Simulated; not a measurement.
# BeBH3 (singlet): correlated methods under varied settings

What do other methods and options give for BeBH3 (singlet) at this geometry, and how long do they take?

Computed with an electronic-structure code, Gaussian basis. Level: the settings change from run to run.

17 further runs of the same task are left out: 6 for a known fault of the program, 4 that didn't finish, 7 set aside as unsound or not needed. Runs told in other sessions of the task aren't counted.

**1. What is computed**

The geometry is a PBE0/def2-TZVP stationary point (not a proven minimum).

5 atoms, charge 0, spin multiplicity 1.

Atoms are counted from 1 here; the program's logs count them from 0.

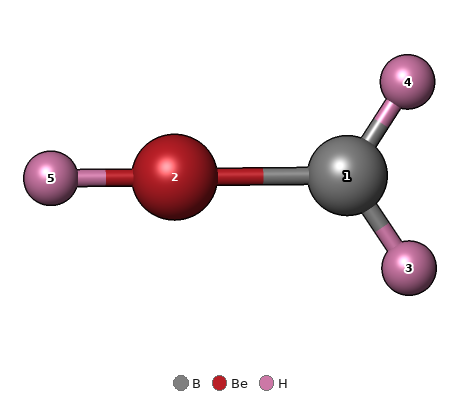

The geometry (boron grey, beryllium red, hydrogen pink); atoms are numbered from 1 in the order of the file.

**2. CISDT/STO-3G**

File in.yaml:

```yaml
crystal:
  periodic: [false, false, false]
  atoms:
    - {symbol: B, position_ang: [0.000000, 0.000000, 0.822294]}
    - {symbol: Be, position_ang: [0.000000, 0.000000, -1.050867]}
    - {symbol: H, position_ang: [0.000000, 1.003181, 1.484150]}
    - {symbol: H, position_ang: [0.000000, -1.003180, 1.484150]}
    - {symbol: H, position_ang: [0.000000, 0.000000, -2.392096]}
basis:
  gaussian: {orbitals: STO-3G}
hamiltonian: {pseudopotentials: {relativity: none}}
correlation: {active_space: {ras: {orbitals: [6, 0, 7], electrons: 12, max_holes: 3, max_particles: 3}, fixed_orbitals: true}}
```

The run is started by

```sh
dft run in.yaml --threads 1 --pin off --events-out ev --progress --plain --max-ram 2393MiB
```

What it wrote:

```text
Functional definition: HF
  name "HF"
  cite "Fock, Z. Phys. 61, 126 (1930) doi:10.1007/BF01340294"
  parent pbe
  exchange = exact_x
  correlation = 0
159 factors; integrals over basis functions are off by at most 1.8e-3 eV
mean field evaluation 1: about -1100.2262 eV, gradient 1.5e1 eV
mean field evaluation 2: about -1100.3487 eV, gradient 1.5e1 eV
mean field evaluation 4: about -1101.5707 eV, gradient 5.3e-1 eV
mean field evaluation 8: about -1101.5713 eV, gradient 2.3e-5 eV
mean field -1101.57131828 eV, -40.4819992748 hartree, gradient 3.0e-6 eV, S^2 0.000000; 0 other end points of the search recorded, 0 dependent functions left out
reference -1101.57131828 eV, -40.4819992748 hartree; 6, 6 occupied and 7, 7 virtual orbitals, 159 factors
state -1103.60069737 eV, -40.5565775809 hartree
Total energy: -1103.60069737 eV, -40.5565775809 hartree
```

It took 0.63 s on 1 thread of Arm Neoverse V1, shared host.

From the report: 7,867 determinants.

**3. CASSCF(4,3)/6-31G**

in.yaml, as its differences from that of step 2:

```diff
@@ -9,4 +9,5 @@
 basis:
-  gaussian: {orbitals: STO-3G}
-hamiltonian: {pseudopotentials: {relativity: none}}
-correlation: {active_space: {ras: {orbitals: [6, 0, 7], electrons: 12, max_holes: 3, max_particles: 3}, fixed_orbitals: true}}
+  gaussian: {orbitals: 6-31G, point_charges: [{charge: -0.50, position_ang: [3.414, 0.960, -0.622]}]}
+hamiltonian: {pseudopotentials: {relativity: scalar}}
+correlation: {active_space: {window: {electrons: 4, orbitals: 3}}}
+output: {forces: true}
```

Same command.

What it wrote, shortened:

```text
Functional definition: HF
  name "HF"
  cite "Fock, Z. Phys. 61, 126 (1930) doi:10.1007/BF01340294"
  parent pbe
[...]
347 factors; integrals over basis functions are off by at most 2.5e-4 eV
[...]
mean field -1115.62738474 eV, -40.9985501899 hartree, gradient 2.2e-6 eV, S^2 0.000000; 0 other end points of the search recorded, 0 dependent functions left out
reference -1115.62738474 eV, -40.9985501899 hartree; 6, 6 occupied and 18, 18 virtual orbitals, 347 factors
state -1116.01048427 eV, -41.0126288378 hartree
[...]
Total energy: -1116.01048427 eV, -41.0126288378 hartree
Relativity: scalar
Atom 0 at     0.000000     0.000000     0.822294 Å, force    -0.043418    -0.421414     0.037945 eV/Å
Atom 1 at     0.000000     0.000000    -1.050867 Å, force     0.314661     0.116155    -0.198371 eV/Å
Atom 2 at     0.000000     1.003181     1.484150 Å, force    -0.021981     0.341833     0.211951 eV/Å
Atom 3 at     0.000000    -1.003180     1.484150 Å, force     0.018824     0.052998    -0.021753 eV/Å
Atom 4 at     0.000000     0.000000    -2.392096 Å, force    -0.143267    -0.042482    -0.044211 eV/Å
Dipole moment:     0.096275     0.040795     0.031672 e Å
```

Run time: 0.48 s. Hardware: 1 thread of Arm Neoverse V1, shared host.

From the report: 9 determinants; active occupations 2.00, 1.98, 0.02.

**4. CCSD(T)/def2-mTZVP**

File in.yaml:

```yaml
crystal:
  periodic: [false, false, false]
  atoms:
    - {symbol: B, position_ang: [0.000000, 0.000000, 0.822294]}
    - {symbol: Be, position_ang: [0.000000, 0.000000, -1.050867]}
    - {symbol: H, position_ang: [0.000000, 1.003181, 1.484150]}
    - {symbol: H, position_ang: [0.000000, -1.003180, 1.484150]}
    - {symbol: H, position_ang: [0.000000, 0.000000, -2.392096]}
basis:
  gaussian: {orbitals: def2-mTZVP}
magnetization: {spin_polarized: false}
hamiltonian: {xc: {name: r2SCAN}}
correlation: {method: ccsd_t, electrons: all, diis_vectors: 4}
```

The command is unchanged.

What it wrote, shortened:

```text
Functional definition: r2SCAN
  name "r2SCAN"
  cite "Furness, Kaplan, Ning, Perdew & Sun, J. Phys. Chem. Lett. 11, 8208 (2020) doi:10.1021/acs.jpclett.0c02405"
  cite "Furness, Kaplan, Ning, Perdew & Sun, J. Phys. Chem. Lett. 11, 9248 (2020) doi:10.1021/acs.jpclett.0c03077"
  parent r2scan
[...]
430 factors; integrals over basis functions are off by at most 9.3e-4 eV
[...]
mean field -1123.23841523 eV, -41.2782504015 hartree, gradient 1.9e-6 eV, S^2 0.000000; 0 other end points of the search recorded, 0 dependent functions left out
reference -1115.59000471 eV, -40.9971764989 hartree; 6, 6 occupied and 33, 33 virtual orbitals, 430 factors
second order -3.45122138 eV of doubles, -0.10747508 eV of singles
cycle   1  -4.05326415 eV  change   -5.0e-1 eV  update   5.1e-2
[...]
cycle  10  -4.25011295 eV  change   -5.8e-6 eV  update   4.8e-6
perturbative correction -0.07669912 eV, -0.0028186406 hartree
Total energy: -1119.91681677 eV, -41.1561839095 hartree
```

Run time: 1.7 s. Hardware: 1 thread of Arm Neoverse V1, shared host.

From the report: correlation -4.3268 eV; T1 0.009; largest double amplitude 0.04. The orbitals are Kohn-Sham ones, so correlation energy and T1 don't compare with those on Hartree-Fock orbitals.

**5. CCSD(T) on RHF/6-31G**

in.yaml, as its differences from that of step 4:

```diff
@@ -9,5 +9,5 @@
 basis:
-  gaussian: {orbitals: def2-mTZVP}
+  gaussian: {orbitals: 6-31G, point_charges: [{charge: -0.50, position_ang: [4.203, -0.912, 0.448]}]}
 magnetization: {spin_polarized: false}
-hamiltonian: {xc: {name: r2SCAN}}
-correlation: {method: ccsd_t, electrons: all, diis_vectors: 4}
+correlation: {method: ccsd_t, electrons: outside_noble_gas}
+accuracy: high
```

Same command.

What it wrote, shortened:

```text
Functional definition: HF
  name "HF"
  cite "Fock, Z. Phys. 61, 126 (1930) doi:10.1007/BF01340294"
  parent pbe
[...]
589 factors; integrals over basis functions are off by at most 3.4e-9 eV
[...]
mean field -1115.30972113 eV, -40.9868762673 hartree, gradient 1.5e-8 eV, S^2 0.000000; 0 other end points of the search recorded, 0 dependent functions left out
2 core orbitals not correlated: weight in the atoms' cores, before any rotation towards them, 1.000 or more for the frozen orbitals, at most 0.000 for the correlated occupied ones
reference -1115.30972113 eV, -40.9868762673 hartree; 4, 4 occupied and 18, 18 virtual orbitals, 589 factors
second order -1.98300558 eV of doubles, -0.00000000 eV of singles
cycle   1  -2.42737767 eV  change   -4.4e-1 eV  update   5.2e-2
[...]
cycle  22  -2.62190203 eV  change  -3.1e-10 eV  update  6.7e-10
perturbative correction -0.04212662 eV, -0.0015481247 hartree
Total energy: -1117.97374978 eV, -41.0847775144 hartree
```

Wall time 0.3 s (1 thread of Arm Neoverse V1, shared host).

From the report: correlation -2.6640 eV; T1 0.008; largest double amplitude 0.05.

**6. CCSDT(Q)/6-31G**

in.yaml, as its differences from that of step 5:

```diff
@@ -9,5 +9,6 @@
 basis:
-  gaussian: {orbitals: 6-31G, point_charges: [{charge: -0.50, position_ang: [4.203, -0.912, 0.448]}]}
+  gaussian: {orbitals: 6-31G}
 magnetization: {spin_polarized: false}
-correlation: {method: ccsd_t, electrons: outside_noble_gas}
-accuracy: high
+hamiltonian: {xc: {name: B3LYP}}
+correlation: {method: ccsdt_q, electrons: valence}
+output: {forces: true}
```

Same command.

What it wrote, shortened:

```text
Functional definition: B3LYP
  name "B3LYP"
  cite "Stephens, Devlin, Chabalowski & Frisch, J. Phys. Chem. 98, 11623 (1994) doi:10.1021/j100096a001"
  cite "Becke, Phys. Rev. A 38, 3098 (1988) doi:10.1103/PhysRevA.38.3098"
  cite "Lee, Yang & Parr, Phys. Rev. B 37, 785 (1988) doi:10.1103/PhysRevB.37.785"
  cite "Vosko, Wilk & Nusair, Can. J. Phys. 58, 1200 (1980) doi:10.1139/p80-159"
[...]
545 factors; integrals over basis functions are off by at most 2.2e-7 eV
[...]
mean field -1124.46133023 eV, -41.3231916987 hartree, gradient 6.1e-7 eV, S^2 0.000000; 0 other end points of the search recorded, 0 dependent functions left out
1 core orbitals not correlated: weight in the atoms' cores, before any rotation towards them, 1.000 or more for the frozen orbitals, at most 0.000 for the correlated occupied ones
reference -1115.10987531 eV, -40.9795320692 hartree; 5, 5 occupied and 18, 18 virtual orbitals, 545 factors
second order -2.05707617 eV of doubles, -0.07217135 eV of singles
cycle   1  -2.55698348 eV  change   -4.3e-1 eV  update   5.3e-2
[...]
cycle  14  -2.79523223 eV  change   -2.5e-7 eV  update   4.9e-7
perturbative correction -0.00149954 eV, -0.0000551072 hartree
[...]
Total energy: -1117.90660709 eV, -41.0823100661 hartree
Atom 0 at     0.000000     0.000000     0.822294 Å, force     0.000000     0.000000     0.049578 eV/Å
Atom 1 at     0.000000     0.000000    -1.050867 Å, force    -0.000000    -0.000000    -0.077010 eV/Å
Atom 2 at     0.000000     1.003181     1.484150 Å, force    -0.000000     0.262857     0.132151 eV/Å
Atom 3 at     0.000000    -1.003180     1.484150 Å, force    -0.000000    -0.262857     0.132151 eV/Å
Atom 4 at     0.000000     0.000000    -2.392096 Å, force     0.000000     0.000000    -0.236870 eV/Å
Dipole moment:     0.000000     0.000000     0.053610 e Å
```

Wall time 9.5 s (1 thread of Arm Neoverse V1, shared host).

From the report: correlation -2.7967 eV; T1 0.009; largest double amplitude 0.05. The orbitals are Kohn-Sham ones, so correlation energy and T1 don't compare with those on Hartree-Fock orbitals.

**7. CCSDT(Q)/def2-SVP**

in.yaml, as its differences from that of step 6:

```diff
@@ -9,6 +9,6 @@
 basis:
-  gaussian: {orbitals: 6-31G}
-magnetization: {spin_polarized: false}
-hamiltonian: {xc: {name: B3LYP}}
-correlation: {method: ccsdt_q, electrons: valence}
-output: {forces: true}
+  gaussian: {orbitals: def2-SVP}
+magnetization: {spin_polarized: true, initial_magnetization: 0}
+hamiltonian: {xc: {name: PBE0}}
+correlation: {method: ccsdt_q, electrons: valence, diis_vectors: 12}
+scf: {lower_state_search: off}
```

Launched as before.

What it wrote, shortened:

```text
Functional definition: PBE0
  name "PBE0"
  cite "Adamo & Barone, J. Chem. Phys. 110, 6158 (1999) doi:10.1063/1.478522"
  cite "Perdew, Burke & Ernzerhof, Phys. Rev. Lett. 77, 3865 (1996) doi:10.1103/PhysRevLett.77.3865"
  parent pbe
[...]
728 factors; integrals over basis functions are off by at most 1.9e-7 eV
[...]
mean field -1121.28219750 eV, -41.2063607259 hartree, gradient 6.6e-7 eV, S^2 0.000000; 0 other end points of the search recorded, 0 dependent functions left out
1 core orbitals not correlated: weight in the atoms' cores, before any rotation towards them, 1.000 or more for the frozen orbitals, at most 0.000 for the correlated occupied ones
reference -1114.60011060 eV, -40.9607985613 hartree; 5, 5 occupied and 32, 32 virtual orbitals, 728 factors
second order -3.19751827 eV of doubles, -0.07904736 eV of singles
cycle   1  -3.85419818 eV  change   -5.8e-1 eV  update   5.7e-2
[...]
cycle  14  -4.14436397 eV  change    2.6e-7 eV  update   5.2e-7
perturbative correction -0.00226472 eV, -0.0000832269 hartree
Total energy: -1118.74673929 eV, -41.1131843550 hartree
Checks for a lower state left out: stability, starts, cluster_reference, orbital_swaps, neighbouring_geometries, increment
```

Run time: 12 s. Hardware: 1 thread of Arm Neoverse V1, shared host; peak memory 0.26 GiB.

From the report: ⟨S²⟩ of the determinant 0.000 (pure singlet: 0.00); correlation -4.1466 eV; T1 0.011; largest double amplitude 0.05. The orbitals are Kohn-Sham ones, so correlation energy and T1 don't compare with those on Hartree-Fock orbitals.

**8. The runs in one table**

```csv
level,correlated,functions,energy (eV),time
CISDT/STO-3G,all,13,-1103.6007,0.63 s
"CASSCF(4,3)/6-31G (beside a point charge, relativity set)",,24,-1116.0105,0.48 s
CCSD(T)/def2-mTZVP (on r2SCAN orbitals),all,39,-1119.9168,1.7 s
CCSD(T) on RHF/6-31G (beside a point charge),outside noble gas,24,-1117.9737,0.3 s
CCSDT(Q)/6-31G (on B3LYP orbitals),valence,24,-1117.9066,9.5 s
CCSDT(Q)/def2-SVP (on PBE0 orbitals),valence,38,-1118.7467,12 s
```

**9. Outcome**

| quantity | value |
| --- | --- |
| runs | 6 |
| quickest | CCSD(T) on RHF/6-31G (beside a point charge), 0.3 s |
| slowest | CCSDT(Q)/def2-SVP (on PBE0 orbitals), 12 s |

In words: Total energies in different bases, with other cores or another treatment of relativity can't be set against each other. CCSDT(Q)/def2-SVP (on PBE0 orbitals) took 38 times as long as CCSD(T) on RHF/6-31G (beside a point charge); the jobs differ in more than the method.
